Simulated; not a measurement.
# Structure of LaHg

LaHg, orthorhombic, space group Pmma (No. 51), with a = 5.287 Å, b = 3.711 Å and c = 5.591 Å. The picture shows the structure after relaxing cell and atoms with PBEsol.

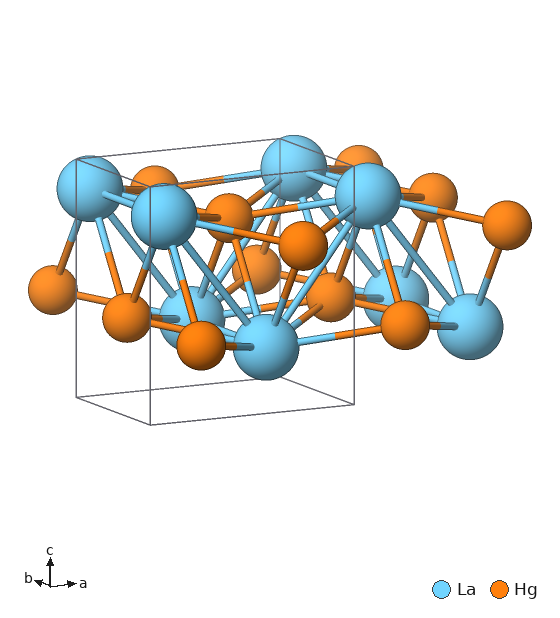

Thin lines mark the conventional cell.

Around each La lie eight Hg and six La, twelve at 3.28–3.71 Å and two at 4.24 Å. Around each Hg lie eight La, six at 3.28–3.29 Å and two at 3.43 Å.

The conventional cell holds 2 formula units in 109.7 Å³, which makes a density of 10.28 g/cm³.

Cost of the run (cell relaxation, PBEsol, LaHg, 4 atoms, k-mesh 8×12×8, cutoff 420 eV): 18 s of wall time on 4 threads of AMD EPYC 9R14 (Zen 4), shared host.
